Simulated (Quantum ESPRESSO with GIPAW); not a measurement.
# K₃YF₆: ¹⁹F shift tensor and powder pattern

K₃YF₆ in the monoclinic space group P2₁/c. Shieldings were computed by the GIPAW method with PBEsol in Quantum ESPRESSO, with the atoms as given. Shifts (zero: CFCl₃) follow from the shieldings by a line fitted to 11 measured values of other solids, which scatter about it by 7.9 ppm. The plot shows what one of the F sites, F(1), would give in a powder that doesn't spin, from the shielding tensor alone; couplings to other nuclei are left out, and 2.7 ppm of broadening is added. The tensor is scaled by the slope of the line, as the shift is.

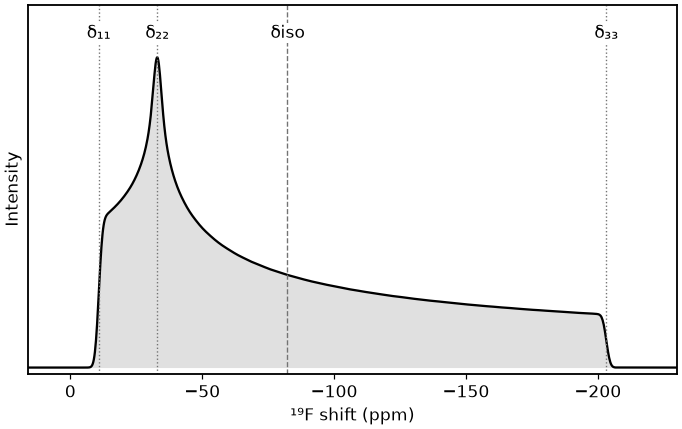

F(1) has one Y and four K at 2.17 to 3.09 Å. The pattern begins at δ₁₁ = −10.8 ppm, peaks at δ₂₂ = −33.0 ppm and ends at δ₃₃ = −203.2 ppm: the shifts with the field along each of the tensor's own axes. The span is 192.4 ppm and the skew 0.77; the mean of the three, −82.3 ppm, is where the line stands under fast magic-angle spinning.

Wall times in the study that this comes from, which may hold more runs than are used here (PBEsol, K3YF6, 20 atoms, k-mesh 3×2×2, cutoff 55 Ry), all on 4 MPI ranks of Arm Neoverse V1, shared host:

| program | run | wall time |
| --- | --- | --- |
| Quantum ESPRESSO's pw.x | SCF | 90 s |
| Quantum ESPRESSO's gipaw.x | NMR shieldings | 16 min |

Each time is that of one step. Some steps read the files of earlier runs, which need not all be listed here.

[This study's Quantum ESPRESSO runs used a patched development version (8.0dev).]
